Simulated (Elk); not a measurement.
```
Pd
1.0
    -0.00153   -1.92481    1.91300
     1.95045   -0.00348   -1.91801
     0.02937    1.96267    1.95087
Pd
1
Direct
  0.00000 0.00000 0.00000
```

Space group P-1.

All numbers below come from Elk 11.2.3 (patched build), Elk Kohn-Sham DFT of a periodic cell, TPSS, APW+lo.

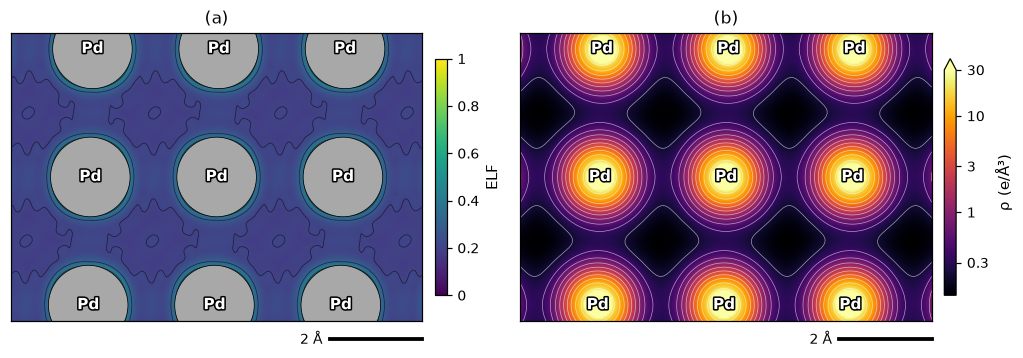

Pd. (a) electron localisation function; (b) electron density on the (101̄) plane of the conventional cell. Grey discs cover the atomic cores in the ELF map.

The calculation treats all electrons.

**What does the map show?**

- Atoms in the plane: Pd.
- Pd–Pd (2.74 Å): the density is about 0.32 e/Å³ at the midpoint; the ELF is about 0.25 at the midpoint (no localised pair shows between them).
- Pd–Pd (2.78 Å): the density is about 0.3 e/Å³ at the midpoint; the ELF is about 0.20 at the midpoint: no shared electron pair shows on this line.
- Between the atoms the lowest density in this plane is 0.14 e/Å³.

Run time: the TPSS single point behind this took 4.8 min (wall time) on 4 threads of Arm Neoverse V1. Command: `OMP_NUM_THREADS=4 elk`. The host was shared with other jobs, which can slow a run.
